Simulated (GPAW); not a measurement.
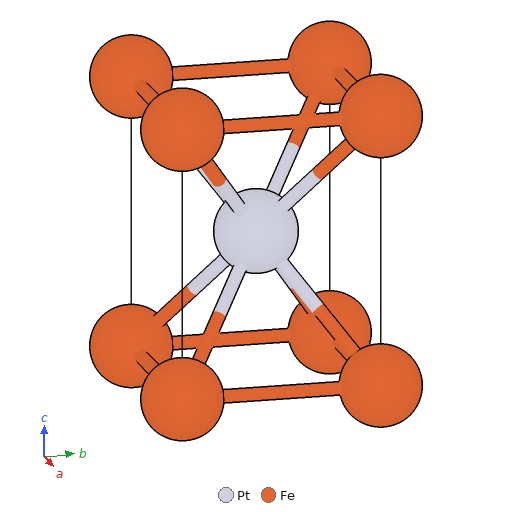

System: FePt, space group P4/mmm (No. 123). The picture shows the conventional cell.

The given structure:
```
Pt Fe
1.0
     2.72350    0.00000    0.00000
     0.00000    2.72350    0.00000
     0.00000    0.00000    3.72000
Pt Fe
1 1
Direct
  0.50000 0.50000 0.50000
  0.00000 0.00000 0.00000
```

Method: PAW DFT in plane waves, on a grid or in atomic orbitals, collinear spins; energies at scaled volumes of the given cell, shape and fractions fixed, counted from the fit's minimum, third-order Birch-Murnaghan fit (GPAW 26.7.0). Level: LDA, collinear spin.

| setting | value |
| --- | --- |
| k mesh | 7×7×5 |
| occupations | Fermi–Dirac |
| smearing width | 0.05 eV |
| potentials | GPAW PAW data sets (gpaw data 1.2.1), other valence |
| wave cutoff | 600 eV |
| program settings | basis pw |

What does the calculation give for the energy and pressure against volume? The volume takes the values 12.97, 13.24, 13.52, 13.80, 14.07, 14.35, 14.62 Å³/atom.

A third-order Birch–Murnaghan fit gives V0 = 13.14 Å³/atom, B0 = 248 GPa and B′ = 5.2. The energy is 2 meV/atom at volume 12.97 Å³/atom and 103 meV/atom at 14.62 Å³/atom; the lowest computed point is at volume 13.24 Å³/atom (1 meV/atom). The pressure falls from 2.80 GPa at volume 12.97 Å³/atom to −20.73 GPa at 14.62 Å³/atom, and changes sign near 13.11 Å³/atom.

| volume (Å³/atom) | energy (meV/atom) | pressure (GPa) |
| --- | --- | --- |
| 12.97 | 2 | 2.80 |
| 13.24 | 1 | −2.54 |
| 13.52 | 8 | −7.21 |
| 13.80 | 23 | −11.24 |
| 14.07 | 44 | −14.77 |
| 14.35 | 71 | −17.91 |
| 14.62 | 103 | −20.73 |

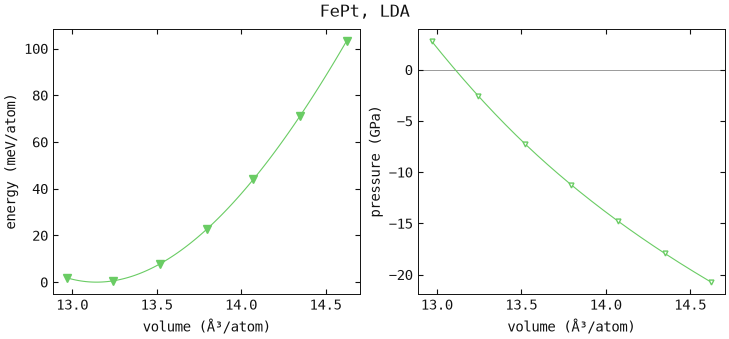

Limits of the calculation: coarse k mesh; spin-orbit coupling left out, heavy elements; shape and atomic fractions are frozen while scaling, which makes layered, chain and framework solids too stiff.

The LDA equation of state behind this (2 atoms in its input) took 3.5 min on one thread of Arm Neoverse V1. The host was shared with other jobs, which can slow a run.
